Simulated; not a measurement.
**Cl_Br in Na3BrO (Pm-3m), charge −1**

How does the lattice of Na3BrO (Pm-3m) respond to Cl_Br at charge −1, and which states lie at the filling edge? The model is a cell of 60 host atoms with 1 Br taken out and 1 Cl put in.

Main program and level: unnamed code; plane-wave PAW DFT, PBEsol; relaxation and single points of a defect supercell at fixed charge in a uniform background.

## (1) The structure

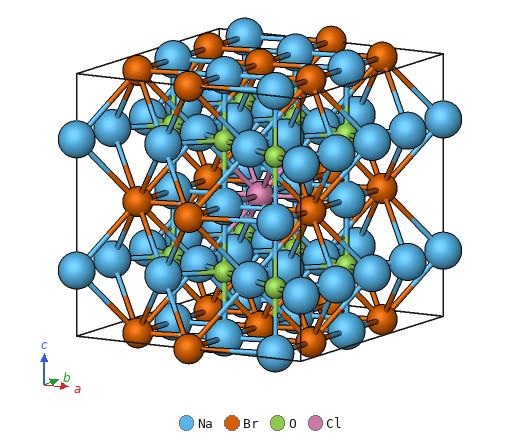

The starting structure, seen slightly off an axis (sodium blue, bromine orange, oxygen green, chlorine pink). Some periodic images of atoms are drawn too.

The cell holds 60 atoms: 36 Na, 11 Br, 12 O and 1 Cl. Cell: a = 10.156 Å, b = 12.847 Å, c = 9.084 Å, α = 90.0°, β = 90.0°, γ = 108.4°. It derives from Na3BrO (space group Pm-3m). Nearest the centre at fractional (0.667, 0.667, 0.500): Cl57 at 0.00 Å, Na36 at 3.21 Å, Na51 at 3.21 Å, Na52 at 3.21 Å, Na32 at 3.21 Å, Na24 at 3.21 Å, Na33 at 3.21 Å, Na48 at 3.21 Å. The cell carries charge −1.

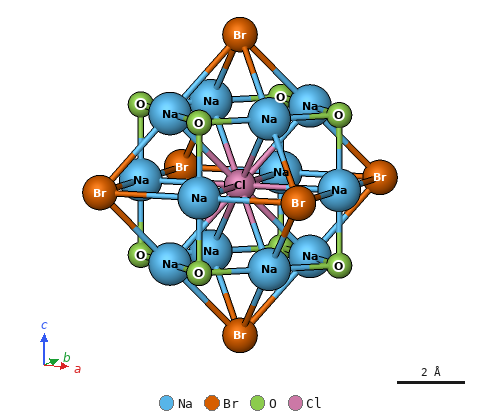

The atoms within 5 Å of the centre.

Structure file:

```xyz
60
Lattice="9.0841 4.5420 0.0000 -9.0841 9.0841 0.0000 0.0000 0.0000 9.0841" Properties=species:S:1:pos:R:3 pbc="T T T"
Na    0.0000    2.2710    2.2710
Na    4.5420    2.2710    2.2710
Na    4.5420    6.8130    2.2710
Na   -2.2710    4.5420    2.2710
Na    2.2710    4.5420    2.2710
Na    6.8130    4.5420    2.2710
Na   -2.2710    2.2710    0.0000
Na    2.2710    2.2710    0.0000
Na    2.2710    6.8130    0.0000
Br    0.0000    0.0000    0.0000
Br    0.0000    4.5420    0.0000
Br    4.5420    4.5420    0.0000
O    -2.2710    2.2710    2.2710
O     2.2710    2.2710    2.2710
O     2.2710    6.8130    2.2710
Na    0.0000    2.2710    6.8130
Na    4.5420    2.2710    6.8130
Na    4.5420    6.8130    6.8130
Na   -2.2710    4.5420    6.8130
Na    2.2710    4.5420    6.8130
Na    6.8130    4.5420    6.8130
Na   -2.2710    2.2710    4.5420
Na    2.2710    2.2710    4.5420
Na    2.2710    6.8130    4.5420
Br    0.0000    0.0000    4.5420
Br    0.0000    4.5420    4.5420
Br    4.5420    4.5420    4.5420
O    -2.2710    2.2710    6.8130
O     2.2710    2.2710    6.8130
O     2.2710    6.8130    6.8130
Na   -4.5420    6.8130    2.2710
Na    0.0000    6.8130    2.2710
Na    0.0000   11.3551    2.2710
Na   -6.8130    9.0841    2.2710
Na   -2.2710    9.0841    2.2710
Na    2.2710    9.0841    2.2710
Na   -6.8130    6.8130    0.0000
Na   -2.2710    6.8130    0.0000
Na   -2.2710   11.3551    0.0000
Br   -4.5420    4.5420    0.0000
Br   -4.5420    9.0841    0.0000
Br    0.0000    9.0841    0.0000
O    -6.8130    6.8130    2.2710
O    -2.2710    6.8130    2.2710
O    -2.2710   11.3551    2.2710
Na   -4.5420    6.8130    6.8130
Na    0.0000    6.8130    6.8130
Na    0.0000   11.3551    6.8130
Na   -6.8130    9.0841    6.8130
Na   -2.2710    9.0841    6.8130
Na    2.2710    9.0841    6.8130
Na   -6.8130    6.8130    4.5420
Na   -2.2710    6.8130    4.5420
Na   -2.2710   11.3551    4.5420
Br   -4.5420    4.5420    4.5420
Br   -4.5420    9.0841    4.5420
Cl    0.0000    9.0841    4.5420
O    -6.8130    6.8130    6.8130
O    -2.2710    6.8130    6.8130
O    -2.2710   11.3551    6.8130
```

Screening for the image-charge correction: ε∞ = 3.26, ε0 = 9.40, from a response run on this crystal (DFPT, PBEsol) at that run's own cell.

The cell's shortest repeat is 9.1 Å.

The run is spin-polarised, with the moment locked to 1 μB.

## (2) Relaxing the atoms, PBEsol

Each atom starts 0.05 Å or so off its site in a random direction: a symmetric start keeps its symmetry, and would miss off-centre moves and Jahn–Teller distortions. Forces are taken at one point at (¼, ¼, ¼). The cell holds 1 electron more than the neutral one, with a uniform background that keeps it neutral on the whole. The electron count is odd, so at least one spin is unpaired; this run locks the moment at 1 μB.

The input, qm1_M1.relax/input.yaml:

```yaml
crystal:
  lattice:
    - [9.08406599, 4.54203299, 0.0]
    - [-4.54203299, 4.54203299, 0.0]
    - [0.0, 0.0, 4.54203299]
  atoms:
    - { symbol: Na, position: [0.16666667, 0.33333333, 0.5] }
    - { symbol: Na, position: [0.5, 0.0, 0.5] }
    - { symbol: Na, position: [0.83333333, 0.66666667, 0.5] }
    - { symbol: Na, position: [0.16666667, 0.83333333, 0.5] }
    - { symbol: Na, position: [0.5, 0.5, 0.5] }
    - { symbol: Na, position: [0.83333333, 0.16666667, 0.5] }
    - { symbol: Na, position: [0.0, 0.5, 0.0] }
    - { symbol: Na, position: [0.33333333, 0.16666667, 0.0] }
    - { symbol: Na, position: [0.66666667, 0.83333333, 0.0] }
    - { symbol: Br, position: [0.0, 0.0, 0.0] }
    - { symbol: Br, position: [0.33333333, 0.66666667, 0.0] }
    - { symbol: Br, position: [0.66666667, 0.33333333, 0.0] }
    - { symbol: O, position: [0.0, 0.5, 0.5] }
    - { symbol: O, position: [0.33333333, 0.16666667, 0.5] }
    - { symbol: O, position: [0.66666667, 0.83333333, 0.5] }
  supercell: [1, 2, 2]
  defects: [{ substitution: { at: 56, symbol: Cl } }]
total_charge: -1
basis:
  ecutwfc: 420
  xc_grid: 2
hamiltonian:
  xc: pbesol
kpoints:
  mp_grid: { grid: [1, 1, 1], shift: [0.25, 0.25, 0.25] }
magnetization:
  spin_polarized: true
  initial_magnetization: 1
  spin_locking: { lock_magnetization: hard }
scf:
  occupations: { method: fixed }
  max_iter: 60
output:
  forces: true
  charged_corrections: { epsilon: 3.26, static_epsilon: 9.4 }
relax:
  f_tol: 0.02
  max_steps: 80
  random_displacement: { amplitude: 0.05, seed: 3609 }
checkpoint:
  write: "../qm1_M1.relax.run"
  compress: false
  write_wavefunctions: true
  write_every: 100000
```

Run with:

```
dft run input.yaml --threads 4 --pin off --max-ram 7536MiB --backend cpu --events-out ev --progress --plain --runs-dir out
```

Numbers of over 12 decimals in the logs are rounded to 6 here.

The program printed:

```text
[... repeated set-up lines and file paths are left out, and long positions are rounded to six places ...]
Engine: dft, aarch64-unknown-linux-gnu
Pseudopotentials: kind: paw
Pseudopotential: Na, paw, valence charge 9, recommended cutoff 420 eV (normal), Na.paw
Pseudopotential: Br, paw, valence charge 7, recommended cutoff 420 eV (normal), Br.paw
Pseudopotential: O, paw, valence charge 6, recommended cutoff 420 eV (normal), O.paw
Pseudopotential: Cl, paw, valence charge 7, recommended cutoff 420 eV (normal), Cl.paw
Functional definition: PBEsol
  exchange = pbesol_x
  correlation = pbesol_c
Crystal: 60 atoms, lattice volume = 1124.429 Å³
Basis set: ecut = 420 eV, 22007 PW (Γ), exchange–correlation on 144×180×128 points (8 copies of the dense FFT grid, shifted against one another)
Bands: 301, of which v1, the nominal top of the filled ones, is band 241 counted from 1 (240 counted from 0)
Symmetry: 1 space group operations
k-points: 1
Non-local potential: Na, projectors of the file, l = 0: 3, l = 1: 2, l = 2: 1
Non-local potential: Br, projectors of the file, l = 0: 2, l = 1: 2, l = 2: 2
Non-local potential: O, projectors of the file, l = 0: 2, l = 1: 2, l = 2: 1
Non-local potential: Cl, projectors of the file, l = 0: 2, l = 1: 2, l = 2: 2
PAW form: soft (Blöchl's): semilocal exchange-correlation on the pseudo side does not see the compensation charge
PAW frozen core: Na, regenerated for the run's functional, and the local potential with it (the file was generated under x = pbe(κ = 0.804, μ = 0.219515), c = pbe(β = 0.066725))
PAW frozen core: Br, regenerated for the run's functional, and the local potential with it (the file was generated under x = pbe(κ = 0.804, μ = 0.219515), c = pbe(β = 0.066725))
PAW frozen core: O, regenerated for the run's functional, and the local potential with it (the file was generated under x = pbe(κ = 0.804, μ = 0.219515), c = pbe(β = 0.066725))
PAW frozen core: Cl, regenerated for the run's functional, and the local potential with it (the file was generated under x = pbe(κ = 0.804, μ = 0.219515), c = pbe(β = 0.066725))
PAW one-centre angular grid: Na, 110 points (default); XC on 64 Gauss nodes
PAW one-centre angular grid: Br, 110 points (default); XC on 64 Gauss nodes
PAW one-centre angular grid: O, 110 points (default); XC on 64 Gauss nodes
PAW one-centre angular grid: Cl, 110 points (default); XC on 64 Gauss nodes
Initial density: superposition of atomic densities (chi_scale 0.1, normalization cell, long waves kept (reshape's long-wave potential 0.10 eV rms))
Starting moments: Σ|m| = 1 μB on 60 of 60 sites
Initial wavefunctions: pseudopotential atomic-orbital guess
Functional: x = pbesol(κ = 0.804, μ = 0.123457), c = pbesol(β = 0.046)
SCF iter   1: F=—  HF=-91097.539192 eV  |F-HF|=—  |Δ(HF+E_count)|=         —  Δρ=3.62e-2 (↑3.42e-2 ↓3.62e-2)  dr2=6.48e1  dr2_m=1.76e-2  M=1.000 μB ∫|m|=1.000 μB  β_m=0.30  ethr=3.10e-3  ⟨swp⟩=5.0  Hψ=1984  notcnv=0  defer=114
preconditioner: auto → Resta (q_TF=auto, 2.368 Å⁻¹)  ε∞=4.2  [insulator: Δε(μ)=0.612 eV  Ē_g=7.465 eV  n_scr=252 (ndim 8)  ℏωp=13.3 eV  f_vac=0.000  ε∞_Penn≈4.2]
spin=Collinear: Resta preconditioning applied to the charge; magnetization (m = ρ↑ − ρ↓) channel mixes plain (no charge-response kernel on spin).
SCF iter   2: F=—  HF=-91082.011657 eV  |F-HF|=—  |Δ(HF+E_count)|=    1.55e1  Δρ=2.13e-2 (↑1.99e-2 ↓2.13e-2)  dr2=2.81e1  dr2_m=9.00e-3  M=1.000 μB ∫|m|=1.001 μB  β_m=0.53  ethr=3.10e-3  ⟨swp⟩=3.0  Hψ=1134  notcnv=0  defer=112
SCF iter   3: F=—  HF=-91071.009372 eV  |F-HF|=—  |Δ(HF+E_count)|=    1.10e1  Δρ=6.99e-3 (↑6.92e-3 ↓6.99e-3)  dr2=2.94e0  dr2_m=5.89e-4  M=1.000 μB ∫|m|=1.014 μB  β_m=0.63  ethr=3.10e-3  ⟨swp⟩=3.0  Hψ=914  notcnv=0  defer=117
SCF iter   4: F=—  HF=-91070.051069 eV  |F-HF|=—  |Δ(HF+E_count)|=   9.58e-1  Δρ=4.06e-3 (↑3.94e-3 ↓4.06e-3)  dr2=1.16e0  dr2_m=6.31e-5  M=1.000 μB ∫|m|=1.025 μB  β_m=0.63  ethr=6.11e-4  ⟨swp⟩=2.0  Hψ=840  notcnv=0  defer=113
SCF iter   5: F=—  HF=-91069.801906 eV  |F-HF|=—  |Δ(HF+E_count)|=   2.49e-1  Δρ=1.22e-3 (↑1.20e-3 ↓1.22e-3)  dr2=6.60e-2  dr2_m=3.46e-5  M=1.000 μB ∫|m|=1.035 μB  β_m=0.76  ethr=2.42e-4  ⟨swp⟩=2.0  Hψ=659  notcnv=0  defer=117
SCF iter   6: F=—  HF=-91069.818444 eV  |F-HF|=—  |Δ(HF+E_count)|=   1.65e-2  Δρ=4.01e-4 (↑3.92e-4 ↓4.01e-4)  dr2=6.75e-3  dr2_m=1.03e-6  M=1.000 μB ∫|m|=1.035 μB  β_m=0.77  ethr=1.37e-5  ⟨swp⟩=2.0  Hψ=819  notcnv=0  defer=117
SCF iter   7: F=—  HF=-91069.821740 eV  |F-HF|=—  |Δ(HF+E_count)|=   3.30e-3  Δρ=2.22e-4 (↑2.22e-4 ↓2.22e-4)  dr2=2.10e-3  dr2_m=8.10e-8  M=1.000 μB ∫|m|=1.036 μB  β_m=0.70  ethr=1.40e-6  ⟨swp⟩=2.0  Hψ=667  notcnv=0  defer=117
SCF iter   8: F=—  HF=-91069.821784 eV  |F-HF|=—  |Δ(HF+E_count)|=   4.43e-5  Δρ=9.92e-5 (↑9.84e-5 ↓9.92e-5)  dr2=4.07e-4  dr2_m=4.38e-8  M=1.000 μB ∫|m|=1.036 μB  β_m=0.66  ethr=4.37e-7  ⟨swp⟩=2.0  Hψ=661  notcnv=0  defer=117
SCF iter   9: F=—  HF=-91069.821857 eV  |F-HF|=—  |Δ(HF+E_count)|=   7.27e-5  Δρ=2.70e-5 (↑2.64e-5 ↓2.70e-5)  dr2=3.34e-5  dr2_m=9.92e-9  M=1.000 μB ∫|m|=1.036 μB  β_m=0.83  ethr=8.46e-8  ⟨swp⟩=2.0  Hψ=661  notcnv=0  defer=117
SCF iter  10: F=-91069.821882 eV  HF=-91069.821884 eV  |F-HF|=1.86e-6  |Δ(HF+E_count)|=   2.74e-5  Δρ=9.03e-6 (↑8.99e-6 ↓9.03e-6)  dr2=3.62e-6  dr2_m=2.81e-10  M=1.000 μB ∫|m|=1.036 μB  ethr=2.08e-9  ⟨swp⟩=4.0  Hψ=1409  notcnv=0
SCF 1 converged in 10 iterations: F = -91069.821882 eV  dr2 = 3.62e-6
  greatest PAW one-centre occupation: 0.999 electrons in one spin orbital (limit 2), on the Na atom at site 3 (counted from 0), in its partial waves of l = 0
relax step   1: F+E_penalty+E_count = -91069.82188248 eV  Δ(F+E_penalty+E_count) = +0.000e0 eV  max|allowed force component| = 4.892e-1 eV/Å  Δτ_max = 0.0000 Å  (10 SCF iters, dr2 threshold 1.00e-5 eV, accepted)
[... the SCF cycles and remarks between the steps are left out from here to the last step ...]
relax step   2: F+E_penalty+E_count = -91069.99666908 eV  Δ(F+E_penalty+E_count) = -1.748e-1 eV  max|allowed force component| = 3.077e-1 eV/Å  Δτ_max = 0.0545 Å  (6 SCF iters, dr2 threshold 1.50e-5 eV, accepted)
relax step   3: F+E_penalty+E_count = -91070.07112623 eV  Δ(F+E_penalty+E_count) = -7.446e-2 eV  max|allowed force component| = 4.749e-3 eV/Å  Δτ_max = 0.0477 Å  (6 SCF iters, dr2 threshold 5.92e-6 eV, accepted)
iter 1 solved again at ethr=9.16e-10 eV; its pass at ethr=3.10e-3 eV (dr2=4.41e-6 eV) is discarded
SCF iter   1: F=—  HF=-91070.071129 eV  |F-HF|=—  |Δ(HF+E_count)|=         —  Δρ=1.03e-5 (↑1.02e-5 ↓1.03e-5)  dr2=4.39e-6  dr2_m=1.24e-9  M=1.000 μB ∫|m|=1.035 μB  β_m=0.30  ethr=9.16e-10  ⟨swp⟩=1.0  Hψ=1525  notcnv=0  defer=110
SCF iter   2: F=—  HF=-91070.071128 eV  |F-HF|=—  |Δ(HF+E_count)|=   4.27e-7  Δρ=3.41e-6 (↑3.31e-6 ↓3.41e-6)  dr2=5.96e-7  dr2_m=6.61e-10  M=1.000 μB ∫|m|=1.035 μB  β_m=0.34  ethr=9.13e-10  ⟨swp⟩=2.0  Hψ=661  notcnv=0  defer=110
SCF iter   3: F=—  HF=-91070.071129 eV  |F-HF|=—  |Δ(HF+E_count)|=   2.34e-7  Δρ=2.28e-6 (↑2.22e-6 ↓2.28e-6)  dr2=3.14e-7  dr2_m=2.88e-10  M=1.000 μB ∫|m|=1.035 μB  β_m=0.67  ethr=2.08e-11  ⟨swp⟩=3.0  Hψ=1260  notcnv=0
SCF iter   4: F=-91070.071129 eV  HF=-91070.071129 eV  |F-HF|=4.28e-9  |Δ(HF+E_count)|=   2.78e-7  Δρ=4.81e-7 (↑4.67e-7 ↓4.81e-7)  dr2=1.05e-8  dr2_m=1.14e-11  M=1.000 μB ∫|m|=1.035 μB  ethr=2.08e-11  ⟨swp⟩=2.0  Hψ=1606  notcnv=0
SCF 4 converged in 4 iterations: F = -91070.071129 eV  dr2 = 1.05e-8
relax step   4: F+E_penalty+E_count = -91070.07112887 eV  Δ(F+E_penalty+E_count) = -2.642e-6 eV  max|allowed force component| = 4.992e-3 eV/Å  Δτ_max = 0.0000 Å  (4 SCF iters, accepted)
NSCF: frozen V_eff on 1 k-points
the band table was solved once a step of the walk had ended and its energy, with any forces and stress, was formed, with the checks that follow a solve (2508 applications of the Hamiltonian). They found nothing against the state; [...]
SCF converged after 4 iterations
Magnetization: 1.0000 μB (241.0000 up, 240.0000 down)
Absolute magnetization: 1.0390 μB (∫|ρ↑−ρ↓|, with the PAW one-centre terms)
Spin contamination: 0.0005 ħ² per cell (⟨S²⟩ above its minimum at these occupations)
Per-site moments (μB) at R_I (Å): [(0.00244968, 0.936848), (0.00244818, 0.937296), (0.00249609, 0.937652), [... 57 left out ...]
Free energy (F): -91070.071129 eV
Harris-Foulkes:  -91070.071129 eV  (|F-HF|=4.28e-9)
Internal energy: -91070.071129 eV  (E = F + TS)
E sigma→0 (E₀):  -91070.071129 eV
Fermi energy:    6.159364 (↑ 6.159364, ↓ 3.392839) eV
--- Per-component energies (eV) ---
  E_band       = -7614.555596
  E_kinetic    = 8098.662372
  E_local      = -53886.897490  (includes V_loc(G=0)·N_el)
  E_nonlocal   = 5567.446630
  E_hartree    = 19382.278598
  E_xc         = -5271.836780
  E_vxc        = -4215.978312  (∫ρ·V_xc dr)
  E_paw        = -35816.676766  (= ΣΔE_a)
  E_vpaw       = -1942.376732  (= ΣTr[D̂ρ^β])
  E_aug_tail   = 0.028506  (compensation charges beyond the density's cutoff)
  E_ewald      = -29146.562035
  E_core_change = 3.485836  (= ΣΔE_core)
  E_smearing   = -0.000000  (= −TS)
  E_closure    = -0.000000  (closes the sum)
  E_deformation_potential = -11.360831  (in the stress; not in F)
  Σ components = -91070.071129   (vs F -91070.071129, Δ=0.00e0)
--- Forces (eV/Å), atoms counted from 1 ---
  atom   1  Na    -0.00166934    -0.00063277    -0.00083287
  atom   2  Na     0.00302073    -0.00177866    -0.00015048
  [... 21 atoms left out ...]
  atom  24  Na     0.00252569    -0.00220889    -0.00017837
  [... 7 atoms left out ...]
  atom  32  Na     0.00094486    -0.00039698    -0.00107700
  atom  33  Na     0.00031735    -0.00037935    -0.00221591
  [... 2 atoms left out ...]
  atom  36  Na    -0.00009340    -0.00090225     0.00192386
  [... 10 atoms left out ...]
  atom  47  Na    -0.00004430    -0.00133335    -0.00052058
  atom  48  Na    -0.00115639     0.00292056     0.00297837
  [... 2 atoms left out ...]
  atom  51  Na     0.00243146     0.00027250     0.00066662
  atom  52  Na    -0.00437935     0.00017636     0.00220359
  [... 1 atom left out ...]
  atom  54  Na     0.00131384    -0.00027656     0.00176245
  [... 2 atoms left out ...]
  atom  57  Cl     0.00357095     0.00148241    -0.00116947
  [... 3 atoms left out ...]
  max |Σ_I F_I| component: 1.59e-4 eV/Å
--- Charged-cell corrections in eV (Makov–Payne, q = -1.000 e, ε = 9.400) ---
  F (periodic)     = -91070.071129  (uncorrected; the corrections below are reported, never added to it)
  E_corr1          = +0.204511  (monopole, q²α_M/2εL)
  F Makov-Payne    = -91069.866617  (F + E_corr1; no measured alignment; for a localised charge, not one spread in a band: unchecked)
  no potential alignment in this run, which stands beside a crystal: run the host's input off dft write-host-input, and read the two finished runs by dft place-levels (neither reads a slab, a wire or a sheet, whose cell leaves a vacuum)
--- Band table (eV) ---
  k-point 0 ↑: bands = ["-46.4603", "-46.4594", "-46.4566", "-46.4559", [... 293 left out ...] "11.0505", "11.1253", "11.1350", "11.1600"]
  k-point 0 ↓: bands = ["-46.4578", "-46.4569", "-46.4541", "-46.4533", [... 293 left out ...] "11.1318", "11.1901", "11.1931", "11.2158"]
--- Relaxed structure (4 steps of the walk, 4 accepted, 0 SCFs on fresh bases) ---
  F+E_penalty+E_count = -91070.07112887 eV   max|allowed force component| = 4.992e-3 eV/Å
  atoms:
    - { symbol: Na, position: [0.166249, 0.166820, 0.250376] }
    - { symbol: Na, position: [0.499771, 0.000194, 0.250521] }
    [... 21 atoms left out ...]
    - { symbol: Na, position: [0.666320, 0.419161, 0.500744] }
    [... 7 atoms left out ...]
    - { symbol: Na, position: [0.501114, 0.501810, 0.252870] }
    - { symbol: Na, position: [0.831891, 0.832512, 0.253715] }
    [... 2 atoms left out ...]
    - { symbol: Na, position: [0.832018, 0.584272, 0.252554] }
    [... 10 atoms left out ...]
    - { symbol: Na, position: [0.501174, 0.501971, 0.748847] }
    - { symbol: Na, position: [0.831456, 0.832155, 0.747584] }
    [... 2 atoms left out ...]
    - { symbol: Na, position: [0.831787, 0.584365, 0.748629] }
    - { symbol: Na, position: [-0.001816, 0.749445, 0.500675] }
    [... 1 atom left out ...]
    - { symbol: Na, position: [0.666071, 0.915797, 0.500703] }
    [... 2 atoms left out ...]
    - { symbol: Cl, position: [0.665696, 0.667024, 0.501010] }
    [... 3 atoms left out ...]
```

Elapsed: 2 min, on 4 threads of Arm Neoverse V1, shared host; peak memory 3.5 GiB.

Step by step:

```
step  energy less that of the first step (eV)  largest force component (eV/Å)
   1                                   0.0000                          0.4892
   2                                  -0.1748                          0.3077
   3                                  -0.2492                          0.0047
   4                                  -0.2492                          0.0050
```

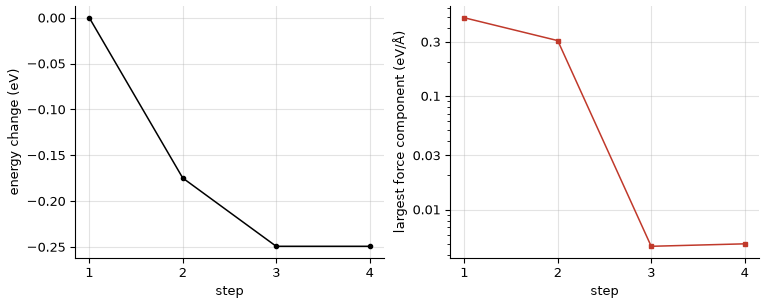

Energy and largest force along the relaxation.

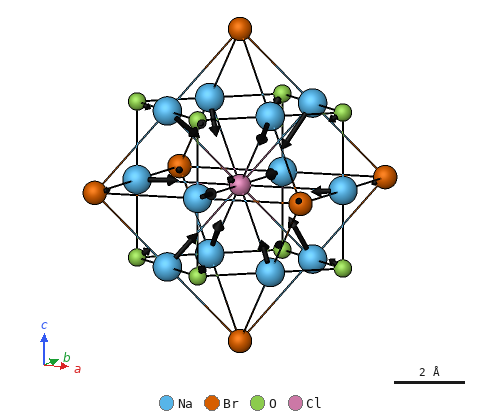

Displacements in the relaxation from the typed sites near the centre, exaggerated, the mean shift taken out; the longest in the cell stands for 0.04 Å.

The atoms that moved most (Å, from the sites as typed, ahead of the random displacement, the mean shift of all atoms taken out):

```
atom      dx      dy      dz  length
Na48   0.000  -0.021  -0.029   0.036
Na33   0.000  -0.016   0.027   0.031
Na32   0.000   0.020   0.019   0.028
Na24  -0.020   0.019   0.000   0.027
Na47  -0.001   0.021  -0.017   0.027
Na35   0.016   0.001   0.022   0.027
Na51  -0.017   0.000  -0.019   0.026
Na53   0.017   0.019   0.001   0.026
```

The largest force component ends at 0.0050 eV/Å, within the tolerance of 0.02 eV/Å. The energy fell by 0.25 eV, counted from the randomly displaced start.

Neighbours of Cl57 at the end:

```
atom  distance (Å)
Na48         3.177
Na53         3.180
Na47         3.181
Na35         3.183
Na32         3.184
Na50         3.184
Na33         3.185
Na24         3.186
Na51         3.188
Na54         3.195
Na36         3.196
Na52         3.204
```

[end of part 1 of 2]

[Logs are printed without paths, hosts, clocks, repeated set-up lines and the standing remarks that a program may print on its own settings, such as how far it seeks lower states.]

[Hosts, paths, dates, database ids (printed as entryN), source tags and the programs' standing remarks are cut or masked in the printed files.]

[A defect's name tells the site on which it was built; relaxed atoms can leave that site.]

[For some hosts the program warned that the k-mesh of the response run may be too coarse for force constants and the static dielectric constant; such warnings are not shown here.]
